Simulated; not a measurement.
# C_N in GaN: formation energy and charge states

C on an N site (C_N) in GaN (P6₃mc), in a supercell of 128 atoms. The energies are PBEsol results of an electronic-structure code. Formation energies are given with chemical potentials of the pure elements. For N that is the N-rich limit. Other conditions shift all charge states alike, by an amount that depends on the compounds of C too. Each straight piece belongs to one charge state, whose charge is the slope; dots mark the transition levels.

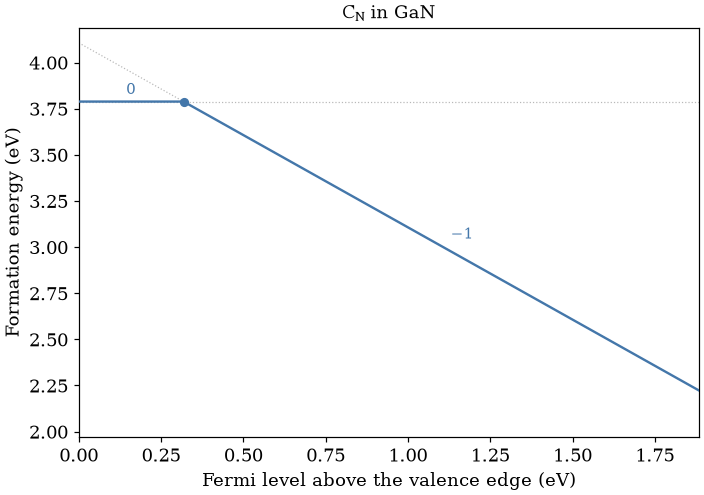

From the valence edge to the conduction edge the lowest charge state goes 0 → −1. The transition level is ε(0/−1) = 0.32 eV above the valence edge.

```
charge state  formation energy at the valence edge (eV)  at the conduction edge (eV)
           0                                       3.79                         3.79
          −1                                       4.11                         2.22
```

Charge states from +1 to −1 were run. In charge state +1 carriers would sit in a band of the host, so it is left out. The corrections for finite cell size reach 0.17 eV. The gap of 1.89 eV is that of PBEsol, which is as a rule too small; with a hybrid functional levels can move by several tenths of an eV too. C is taken from the pure element. If one of its compounds is more stable under these conditions, the defect costs more, by the same amount in every charge state.

Values given without a source come from calculations.

Measured cost of this study's runs, whether or not they are used above, on shared hosts:

| run | level | formula | atoms | charge | k-mesh | cutoff | hardware | runs | wall time |
| --- | --- | --- | --- | --- | --- | --- | --- | --- | --- |
| DFPT phonons | PBEsol | GaN | 4 | 0 | 9×9×5 | 420 eV | 10 threads of AMD EPYC 7R13 (Zen 3) | 1 | 20 s |
| relaxation of atoms | PBEsol | GaN | 128 | 0 | 1×1×1 | 420 eV | 1 × NVIDIA H100 80GB HBM3 with 10 threads of AMD EPYC 7R13 (Zen 3) | 2 | 3.8 to 6.5 s each |
| relaxation of atoms | PBEsol | Ga64CN63 | 128 | -1 | 1×1×1 | 420 eV | 1 × NVIDIA H100 80GB HBM3 with 10 threads of AMD EPYC 7R13 (Zen 3) | 1 | 10 s |
| relaxation of atoms | PBEsol, spin-polarised | Ga64CN63 | 128 | 0 | 1×1×1 | 420 eV | 1 × NVIDIA H100 80GB HBM3 with 10 threads of AMD EPYC 7R13 (Zen 3) | 1 | 19 s |
| relaxation of atoms | PBEsol | Ga64CN63 | 128 | +1 | 1×1×1 | 420 eV | 1 × NVIDIA H100 80GB HBM3 with 10 threads of AMD EPYC 7R13 (Zen 3) | 1 | 16 s |
| relaxation of atoms | PBEsol | GaN | 16 | 0 | 2×2×2 | 420 eV | 10 threads of AMD EPYC 7R13 (Zen 3) | 1 | 1.9 s |
| SCF, from a saved state | PBEsol | Ga64CN63 | 128 | -1 | 2×2×2 | 420 eV | 1 × NVIDIA H100 80GB HBM3 with 10 threads of AMD EPYC 7R13 (Zen 3) | 1 | 14 s |
| SCF and fields at the nuclei, from a saved state | PBEsol, spin-polarised | Ga64CN63 | 128 | 0 | 2×2×2 | 420 eV | 1 × NVIDIA H100 80GB HBM3 with 10 threads of AMD EPYC 7R13 (Zen 3) | 1 | 33 s |
| SCF, from a saved state | PBEsol | Ga64CN63 | 128 | +1 | 2×2×2 | 420 eV | 1 × NVIDIA H100 80GB HBM3 with 10 threads of AMD EPYC 7R13 (Zen 3) | 1 | 14 s |
| SCF and bands | PBEsol | GaN | 16 | 0 | 4×4×4 | 420 eV | 10 threads of AMD EPYC 7R13 (Zen 3) | 1 | 16 s |
| place-levels (post-processing) | PBEsol | Ga64CN63 | 128 | 0 | – | – | 10 threads of AMD EPYC 7R13 (Zen 3) | 1 | 0.25 s |

Each time is that of one step. Some steps read the files of earlier runs, which need not all be listed here.
